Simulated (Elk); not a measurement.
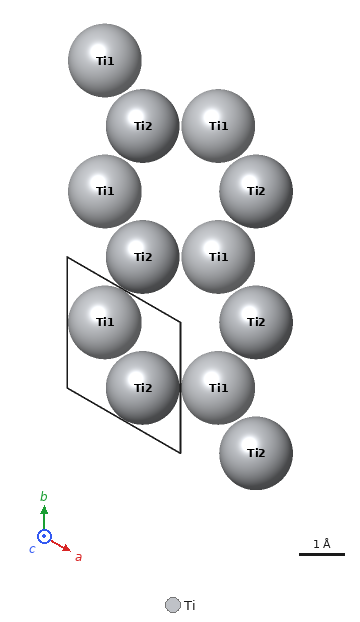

*The input geometry (spheres-only view of the cell of the calculation, repeated 2 × 3 × 1, along the c axis; atoms are numbered from 1 in the order of the input).*

# Run report: Ti, single-point calculation

- system: Ti (P6₃/mmc, 2 atoms in the cell)
- method: DFT, LDA (Perdew-Wang), all-electron APW+lo, Dirac cores, scalar-relativistic bands; ground state, no spin polarisation (Elk 11.2.3 (patched build))

The structure derives from an entry of the Crystallography Open Database.

### The input (elk.in)
```
tasks
  0

xctype
  3

rgkmax
  7.5

gmaxvr
  14.0

lmaxapw
  9

lmaxo
  7

lmaxi
  2

nrmtscf
  1.5

lradstp
  4

nempty
  5

epspot
  1e-06

epsengy
  0.0001

maxscl
  150

swidth
  0.001

sppath
  './'

avec
  5.57469206768 0.00000000000 0.00000000000
  -2.78734603384 4.82782494889 0.00000000000
  0.00000000000 0.00000000000 8.84391826325

atoms
  1
  'Ti.in'
  2
  0.333333333333 0.666666666667 0.250000000000   0.000 0.000 0.000
  0.666666666667 0.333333333333 0.750000000000   0.000 0.000 0.000

ngridk
  10 10 6
```

Machine: 1 thread of Intel Xeon (Granite Rapids), 64 GiB of memory available, shared host.

Launch command:
```bash
OMP_NUM_THREADS=1 elk
```

### Standard output
```
┌─────────────────────────────────┐
│ Elk code version 11.2.3 started │
└─────────────────────────────────┘

┌──────────────────┐
│ Current task : 0 │
└──────────────────┘

Info(findsymcrys): atomic basis shift (lattice) :
   0.000000000      0.5000000000       0.000000000
See GEOMETRY.OUT for new atomic positions

┌──────────────────┐
│ Elk code stopped │
└──────────────────┘
```

### INFO.OUT (set-up, first and last loops)
```
┌─────────────────────────┐
│ Elk code version 11.2.3 │
└─────────────────────────┘

All units are atomic (Hartree, Bohr, etc.)

┌─────────────────────────────────────────────────┐
│ Ground-state run starting from atomic densities │
└─────────────────────────────────────────────────┘

Lattice vectors :
   5.574692068       0.000000000       0.000000000
  -2.787346034       4.827824949       0.000000000
   0.000000000       0.000000000       8.843918263

Reciprocal lattice vectors :
   1.127091009      0.6507262974      -0.000000000
   0.000000000       1.301452595       0.000000000
   0.000000000      -0.000000000      0.7104526659

Unit cell volume      :    238.0220097
Brillouin zone volume :    1.042131413

Muffin-tin inner radius fraction :   0.1000000000E-01

Nuclei treated as point charges

Species : 1 (Ti)
 parameters loaded from : Ti.in
 name : titanium
 nuclear charge    :   -22.00000000
 electronic charge :    22.00000000
 atomic mass :    87256.20317
 muffin-tin radius :    2.400000000
 number of radial points in muffin-tin :    749
 inner part over the whole radius :   0.9996288053E-02
 number on inner part of muffin-tin    :    533
 approximate nuclear radius :   0.6805665174E-04
 number of mesh points to nuclear radius :    258
 atomic positions (lattice), magnetic fields (Cartesian) :
  1 :   0.33333333  0.16666667  0.25000000    0.00000000  0.00000000  0.00000000
  2 :  -0.33333333 -0.16666667 -0.25000000    0.00000000  0.00000000  0.00000000

Total number of atoms per unit cell :    2
Total muffin-tin volume :    115.8116716
 ratio of muffin-tin to unit cell volume :   0.4865586662

Spin treatment :
 spin-unpolarised

Number of Bravais lattice symmetries :   24
Number of crystal symmetries         :   24
Crystal has inversion symmetry
Real symmetric eigensolver will be used

k-point grid :     10    10     6
k-point offset :    0.000000000       0.000000000       0.000000000
k-point set is reduced with full crystal symmetry group
Total number of k-points :       56

Muffin-tin radius times maximum |G+k| :    7.500000000
 using average radius
Maximum |G+k| for APW functions       :    3.125000000
Maximum (1/2)|G+k|²                   :    4.882812500
Maximum |G| for potential and density :    14.00000000
Constant for pseudocharge density :    8
 order of it for each species :   15
 order of it for pair densities of each species (exact exchange by exxq0 0: 16) :   11
Radial integration step length :    4

G-vector grid sizes :     25    25    40
Number of G-vectors :    11067

Maximum angular momentum used for
 APW functions            :    9
 outer part of muffin-tin :    7
 inner part of muffin-tin :    2

Total nuclear charge    :   -44.00000000
Total core charge       :    20.00000000
Total valence charge    :    24.00000000
Total excess charge     :    0.000000000
Total electronic charge :    44.00000000

Effective Wigner radius, rₛ :    1.088993474

Number of empty states         :     10
Total number of valence states :     23
Total number of core states    :     20

Third-order local-orbitals added for an l without core states : T
Total number of local-orbitals :     36

Exchange-correlation functional :      3     0     0
 Perdew-Wang/Ceperley-Alder, Phys. Rev. B 45, 13244 (1992)
 gradient requirement :    0
 local density approximation (LDA)

Smearing type :    3
 Fermi-Dirac
Smearing width :   0.1000000000E-02
Effective electronic temperature (K) :    315.7750248

Mixing type :    3
 Broyden mixing, J. Phys. A: Math. Gen. 17, L317 (1984)

Kohn-Sham potential initialised from atomic data

┌──────────────────────────────┐
│ Self-consistent loop started │
└──────────────────────────────┘

┌─────────────────┐
│ Loop number : 1 │
└─────────────────┘

Energies :
 Fermi                       :     0.21194175684993
 sum of occupied eigenvalues :     -996.31020028930
 electron kinetic            :      1716.0012612625
 core electron kinetic       :      1580.6990117601
 Coulomb                     :     -3339.9158740062
 Coulomb potential           :     -2608.5024084278
 nuclear-nuclear             :     -284.15182551094
 electron-nuclear            :     -3512.2276880887
 Hartree                     :      456.46363959343
 Madelung                    :     -2035.6646697923
 xc potential                :     -103.80905312399
 exchange                    :     -76.780578675183
 correlation                 :     -3.5954277188811
 electron entropic           :    -0.17864080679496E-03
 total energy                :     -1704.2907977786

Charges :
 core                        :    20.00000000
 valence                     :    24.00000000
 interstitial                :    3.533937845
 muffin-tins (core leakage)
  species : 1 (Ti)
   atom 1                    :    20.23303108     ( -0.7573184302E-06)
   atom 2                    :    20.23303108     ( -0.7573184302E-06)
 total in muffin-tins        :    40.46606215
 total calculated charge     :    43.99975381
 total charge                :    44.00000000
 error                       :   0.2461905399E-03

[... loops left out ...]

┌──────────────────┐
│ Loop number : 14 │
└──────────────────┘

Energies :
 Fermi                       :     0.27502512247871
 sum of occupied eigenvalues :     -994.82753681571
 electron kinetic            :      1719.0755335838
 core electron kinetic       :      1580.7696435648
 Coulomb                     :     -3342.4439609753
 Coulomb potential           :     -2607.2119749445
 nuclear-nuclear             :     -284.15182551094
 electron-nuclear            :     -3518.6670393795
 Hartree                     :      460.37490391513
 Madelung                    :     -2038.8379735030
 xc potential                :     -106.69109545499
 exchange                    :     -77.035450216506
 correlation                 :     -3.6046134345514
 electron entropic           :    -0.26286210759111E-03
 total energy                :     -1704.0087539047

Charges :
 core                        :    20.00000000
 valence                     :    24.00000000
 interstitial                :    3.290356588
 muffin-tins (core leakage)
  species : 1 (Ti)
   atom 1                    :    20.35482171     ( -0.7573407093E-06)
   atom 2                    :    20.35482171     ( -0.7573407093E-06)
 total in muffin-tins        :    40.70964341
 total calculated charge     :    43.99975213
 total charge                :    44.00000000
 error                       :   0.2478740439E-03

┌──────────────────────────────┐
│ Self-consistent loop stopped │
└──────────────────────────────┘

Wrote STATE.OUT
```

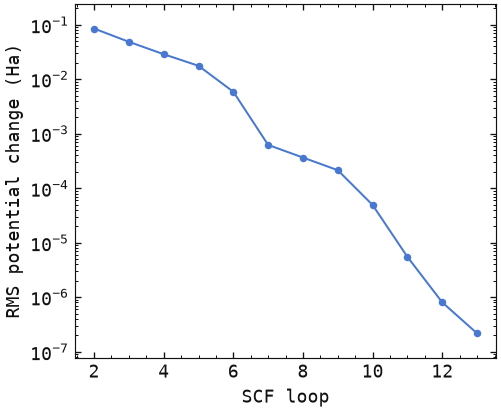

*Convergence of the self-consistent field: RMS potential change against the SCF loop.*

The residual falls at every step.

### Summary

- outcome: converged
- space group (tolerance 0.01 Å): P6₃/mmc (194)
- total energy: −1704.008754 hartree
- Fermi energy: 0.275025 hartree
- wall time: 7.1 s
- peak memory: 0.06 GiB
